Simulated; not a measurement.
```cif
data_structure
_symmetry_space_group_name_H-M 'P 1'
_symmetry_Int_Tables_number 1
_cell_length_a 3.2355
_cell_length_b 4.8109
_cell_length_c 13.5644
_cell_angle_alpha 90.000
_cell_angle_beta 90.000
_cell_angle_gamma 90.000
_cell_volume 211.14
loop_
_atom_site_label
_atom_site_type_symbol
_atom_site_fract_x
_atom_site_fract_y
_atom_site_fract_z
_atom_site_occupancy
Hf1 Hf 0.00000 0.00000 0.00000 1
Hf2 Hf 0.50000 0.50000 0.00000 1
Hf3 Hf 0.50000 0.00000 0.50000 1
Hf4 Hf 0.00000 0.50000 0.50000 1
Mo1 Mo 0.50000 0.00000 0.17449 1
Mo2 Mo 0.00000 0.50000 0.17449 1
Mo3 Mo 0.00000 0.00000 0.67449 1
Mo4 Mo 0.50000 0.50000 0.67449 1
Mo5 Mo 0.00000 0.00000 0.32551 1
Mo6 Mo 0.50000 0.50000 0.32551 1
Mo7 Mo 0.50000 0.00000 0.82551 1
Mo8 Mo 0.00000 0.50000 0.82551 1
```

Space group Fmmm; a structure from a database of computed crystals, not necessarily the ambient phase; computed pressure about −7 GPa in this cell.

Method: Kohn-Sham DFT of a periodic cell, PBEsol, spin-orbit coupling, built-in PAW.

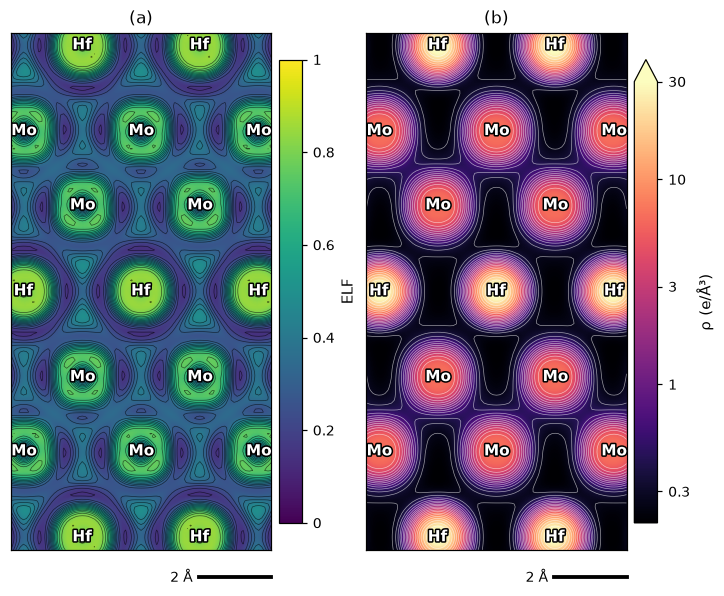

HfMo$_{2}$. (a) electron localisation function; (b) valence electron density on the (010) plane of the conventional cell.

Core electrons are frozen (PAW), and the valence fields are smoothed inside the atomic spheres.

What does the map show?

The plane passes through Hf and Mo nuclei.
Mo–Mo (2.61 Å): ρ is about 0.48 e/Å³ halfway; the ELF is about 0.35 at the midpoint.
Hf–Mo (2.87 Å): ρ at the midpoint is about 0.29 e/Å³; the ELF is about 0.25 at the midpoint (no localised pair shows between them).
Hf–Hf (3.24 Å): ρ at the midpoint is about 0.21 e/Å³; the ELF is about 0.35 at the midpoint.
Between the atoms the lowest density in this plane is 0.21 e/Å³.
The features right at Hf and Mo lie inside the PAW spheres, where the map follows smoothed inner orbitals and isn't to be read closely.

Cost: the PBEsol band structure with spin-orbit coupling behind this (3 atoms in its input) took 3.1 min (wall time) on 2 threads of Arm Neoverse V2, with a peak memory of 1.2 GiB. The command was `dft run input.yaml --threads 2 --pin off --max-ram 5632MiB --backend cpu --events-out ev --progress --plain --runs-dir out`. The host was shared with other jobs. The program was a development build.
